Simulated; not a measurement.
# CHClGe (singlet): relaxing a cheap start

Where does this start of CHClGe (singlet) end when it is relaxed?

The runs use an electronic-structure code, Gaussian basis; RKS PBE0/def2-TZVP.

## (1) Starting geometry

4 atoms, charge 0, spin multiplicity 1.

Atoms are counted from 1 here; the program's logs count them from 0.

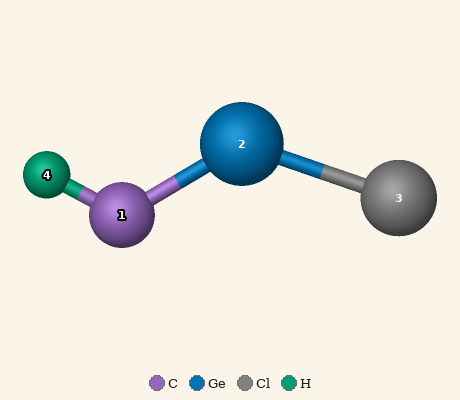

Start geometry, drawn with carbon purple, germanium blue, chlorine grey, hydrogen teal; atoms are numbered from 1 in the order of the file.

Geometry (Å):

```mol
CHClGe
  3D, bonds by distance, orders not assigned

  4  3  0  0  0  0  0  0  0  0999 V2000
   -1.9976    0.3618   -0.0055 C   0  0
   -0.2264    0.4524    0.0048 Ge  0  0
    1.2147   -1.0853   -0.0081 Cl  0  0
   -2.6035    1.2603    0.0033 H   0  0
  1  2  8  0
  1  4  8  0
  2  3  8  0
M  END
```

The start was built by rule and, where that kept it together, relaxed with GFN2-xTB. Sticks and bond lists go by distance. No spin-orbit coupling is included. 

## (2) The run

in.yaml reads:

```yaml
crystal:
  periodic: [false, false, false]
  atoms:
    - {symbol: C, position_ang: [-1.997601, 0.361825, -0.005480]}
    - {symbol: Ge, position_ang: [-0.226431, 0.452374, 0.004818]}
    - {symbol: Cl, position_ang: [1.214698, -1.085283, -0.008110]}
    - {symbol: H, position_ang: [-2.603464, 1.260323, 0.003288]}
basis:
  gaussian: {orbitals: def2-TZVP}
hamiltonian: {xc: pbe0}
relax: {f_tol: 0.004, max_steps: 80}
```

Run with:

```sh
$ dft run in.yaml --threads 1 --pin off --events-out ev --progress --plain --max-ram 2176MiB
```

Log:

```text
Functional definition: PBE0
  name "PBE0"
  cite "Adamo & Barone, J. Chem. Phys. 110, 6158 (1999) doi:10.1063/1.478522"
  cite "Perdew, Burke & Ernzerhof, Phys. Rev. Lett. 77, 3865 (1996) doi:10.1103/PhysRevLett.77.3865"
  parent pbe
  parameter a = 0.25
  parameter kappa = 0.804
  parameter beta = 0.06672455060314922
  exchange = (1 - a)*pbe_x(kappa = kappa, mu = beta*pi^2/3) + a*exact_x
  correlation = pbe_c(beta = beta)
893 factors; their error is unknown
mean field evaluation 1: about -70065.1198 eV, gradient 7.0e1 eV
mean field evaluation 2: about -70005.3666 eV, gradient 1.3e2 eV
mean field evaluation 4: about -70078.7613 eV, gradient 9.1e0 eV
mean field evaluation 8: about -70078.9561 eV, gradient 2.3e-1 eV
mean field evaluation 16: about -70079.2639 eV, gradient 2.4e-4 eV
mean field -70079.26386518 eV, -2575.3654456142 hartree, gradient 1.5e-5 eV, S^2 0.000000; 0 other end points of the search recorded, 0 dependent functions left out
the calculation of the forces begins
reference -70079.26388797 eV, -2575.3654464516 hartree; 28, 28 occupied and 94, 94 virtual orbitals, 893 factors
relax step   1: F+E_penalty+E_count = -70079.26386518 eV  Δ(F+E_penalty+E_count) = +0.000e0 eV  max|allowed force component| = 1.330e0 eV/Å  Δτ_max = 0.0000 Å  (33 SCF iters, accepted)
these checks for a lower state are left out or cut short: starts, cluster_reference, orbital_swaps, neighbouring_geometries, increment
893 factors; their error is unknown
mean field -70079.30440793 eV, -2575.3669355326 hartree, gradient 2.0e-5 eV, S^2 0.000000; 0 other end points of the search recorded, 0 dependent functions left out
the calculation of the forces begins
reference -70079.30443061 eV, -2575.3669363664 hartree; 28, 28 occupied and 94, 94 virtual orbitals, 893 factors
relax step   2: F+E_penalty+E_count = -70079.30440793 eV  Δ(F+E_penalty+E_count) = -4.054e-2 eV  max|allowed force component| = 6.809e-1 eV/Å  Δτ_max = 0.0398 Å  (35 SCF iters, accepted)
these checks for a lower state are left out or cut short: starts, cluster_reference, orbital_swaps, neighbouring_geometries, increment
893 factors; their error is unknown
mean field evaluation 32: about -70079.3180 eV, gradient 7.6e-5 eV
mean field -70079.31804388 eV, -2575.3674366447 hartree, gradient 2.3e-5 eV, S^2 0.000000; 0 other end points of the search recorded, 0 dependent functions left out
the calculation of the forces begins
reference -70079.31806639 eV, -2575.3674374720 hartree; 28, 28 occupied and 94, 94 virtual orbitals, 893 factors
relax step   3: F+E_penalty+E_count = -70079.31804388 eV  Δ(F+E_penalty+E_count) = -1.364e-2 eV  max|allowed force component| = 2.610e-1 eV/Å  Δτ_max = 0.0326 Å  (34 SCF iters, accepted)
these checks for a lower state are left out or cut short: starts, cluster_reference, orbital_swaps, neighbouring_geometries, increment
893 factors; their error is unknown
mean field -70079.32265359 eV, -2575.3676060483 hartree, gradient 2.2e-5 eV, S^2 0.000000; 0 other end points of the search recorded, 0 dependent functions left out
the calculation of the forces begins
reference -70079.32267598 eV, -2575.3676068714 hartree; 28, 28 occupied and 94, 94 virtual orbitals, 893 factors
relax step   4: F+E_penalty+E_count = -70079.32265359 eV  Δ(F+E_penalty+E_count) = -4.610e-3 eV  max|allowed force component| = 2.137e-1 eV/Å  Δτ_max = 0.0294 Å  (35 SCF iters, accepted)
these checks for a lower state are left out or cut short: starts, cluster_reference, orbital_swaps, neighbouring_geometries, increment
893 factors; their error is unknown
mean field -70079.32536588 eV, -2575.3677057231 hartree, gradient 2.2e-5 eV, S^2 0.000000; 0 other end points of the search recorded, 0 dependent functions left out
the calculation of the forces begins
reference -70079.32538827 eV, -2575.3677065461 hartree; 28, 28 occupied and 94, 94 virtual orbitals, 893 factors
relax step   5: F+E_penalty+E_count = -70079.32536588 eV  Δ(F+E_penalty+E_count) = -2.712e-3 eV  max|allowed force component| = 4.965e-2 eV/Å  Δτ_max = 0.0258 Å  (36 SCF iters, accepted)
these checks for a lower state are left out or cut short: starts, cluster_reference, orbital_swaps, neighbouring_geometries, increment
893 factors; their error is unknown
mean field -70079.32559270 eV, -2575.3677140589 hartree, gradient 2.1e-5 eV, S^2 0.000000; 0 other end points of the search recorded, 0 dependent functions left out
the calculation of the forces begins
reference -70079.32561510 eV, -2575.3677148819 hartree; 28, 28 occupied and 94, 94 virtual orbitals, 893 factors
relax step   6: F+E_penalty+E_count = -70079.32559270 eV  Δ(F+E_penalty+E_count) = -2.268e-4 eV  max|allowed force component| = 1.371e-2 eV/Å  Δτ_max = 0.0094 Å  (35 SCF iters, accepted)
these checks for a lower state are left out or cut short: starts, cluster_reference, orbital_swaps, neighbouring_geometries, increment
893 factors; their error is unknown
mean field evaluation 64: about -70079.3256 eV, gradient 5.0e-5 eV
mean field -70079.32560516 eV, -2575.3677145165 hartree, gradient 2.2e-5 eV, S^2 0.000000; 0 other end points of the search recorded, 0 dependent functions left out
the calculation of the forces begins
reference -70079.32562755 eV, -2575.3677153396 hartree; 28, 28 occupied and 94, 94 virtual orbitals, 893 factors
relax step   7: F+E_penalty+E_count = -70079.32560516 eV  Δ(F+E_penalty+E_count) = -1.245e-5 eV  max|allowed force component| = 5.233e-3 eV/Å  Δτ_max = 0.0039 Å  (37 SCF iters, accepted)
these checks for a lower state are left out or cut short: starts, cluster_reference, orbital_swaps, neighbouring_geometries, increment
893 factors; their error is unknown
mean field -70079.32560917 eV, -2575.3677146640 hartree, gradient 2.2e-5 eV, S^2 0.000000; 0 other end points of the search recorded, 0 dependent functions left out
the calculation of the forces begins
reference -70079.32563157 eV, -2575.3677154871 hartree; 28, 28 occupied and 94, 94 virtual orbitals, 893 factors
relax step   8: F+E_penalty+E_count = -70079.32560917 eV  Δ(F+E_penalty+E_count) = -4.014e-6 eV  max|allowed force component| = 2.354e-4 eV/Å  Δτ_max = 0.0011 Å  (38 SCF iters, accepted)
893 factors; their error is unknown
mean field evaluation 96: about -70079.3256 eV, gradient 5.4e-3 eV
mean field -70079.32560917 eV, -2575.3677146640 hartree, gradient 2.2e-5 eV, S^2 0.000000; 1 other end points of the search recorded, 0 dependent functions left out
the calculation of the forces begins
reference -70079.32563157 eV, -2575.3677154871 hartree; 28, 28 occupied and 94, 94 virtual orbitals, 893 factors
Total energy: -70079.32563157 eV, -2575.3677154871 hartree
Atom 0 at    -1.923445     0.435389    -0.004126 Å, force     0.000061     0.000031     0.000001 eV/Å
Atom 1 at    -0.188223     0.484162     0.005435 Å, force    -0.000235    -0.000150    -0.000003 eV/Å
Atom 2 at     1.195762    -1.129755    -0.008795 Å, force     0.000118     0.000051     0.000001 eV/Å
Atom 3 at    -2.696892     1.199443     0.002003 Å, force     0.000056     0.000068     0.000001 eV/Å
Dipole moment:     0.063168     0.216922     0.003193 e Å
```

Run time: 31 s. Hardware: 1 thread of Intel Xeon 6975P-C, shared host; peak memory 0.25 GiB.

The steps of the relaxation:

```tsv
step	energy from step 1 (eV)	largest force component (eV/Å)
1	0.0000	1.3296
2	-0.0405	0.6809
3	-0.0542	0.2610
4	-0.0588	0.2137
5	-0.0615	0.0496
6	-0.0617	0.0137
7	-0.0617	0.0052
8	-0.0617	0.0002
```

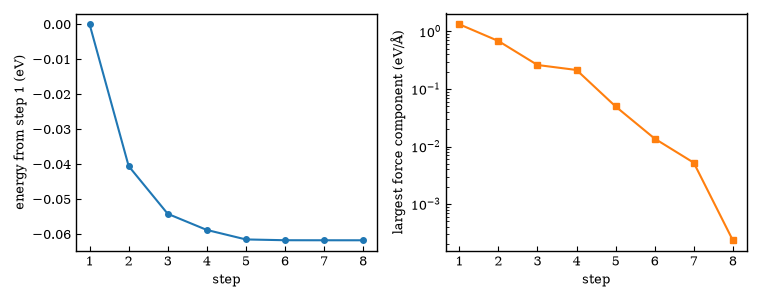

Energy and force, step by step.

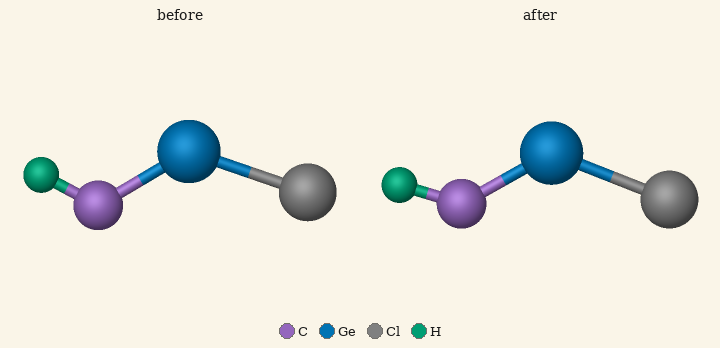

Before and after, at one scale.

Bond lengths before and after, largest changes first:

```tsv
bond	before (Å)	after (Å)	change (Å)
C1–Ge2	1.774	1.736	-0.038
Ge2–Cl3	2.107	2.126	+0.019
C1–H4	1.084	1.087	+0.003
```

Mulliken charges at the end point, from the report:

```tsv
atom	value (e)
C1	-0.23
Ge2	0.29
Cl3	-0.23
H4	0.17
```

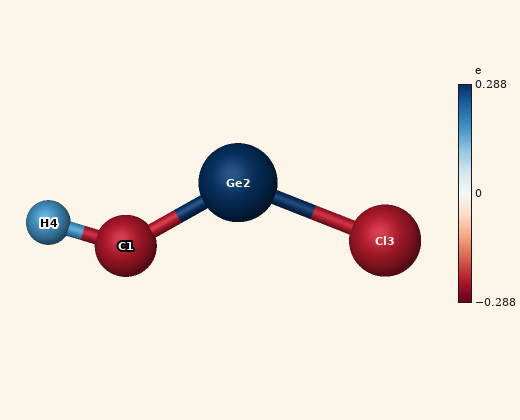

Mulliken charges at the end point, from the report, as colours on the atoms.

At the end: Bond lengths: C1–Ge2 1.736 Å, C1–H4 1.087 Å, Ge2–Cl3 2.126 Å. Angles: Ge2–C1–H4 133.7°, C1–Ge2–Cl3 129.0°.

## (3) Outcome

```
                  quantity           value
                     steps               8
             energy gained        0.062 eV
shift from the start (rms)         0.084 Å
              total energy  -70079.3256 eV
             dipole moment          1.09 D
```

What this shows: The bonds of the start are those of the end. C1–Ge2 went from 1.774 to 1.736 Å. No vibrations were run, so this is a stationary point, not a proven minimum, and this spin need not be the ground state's.
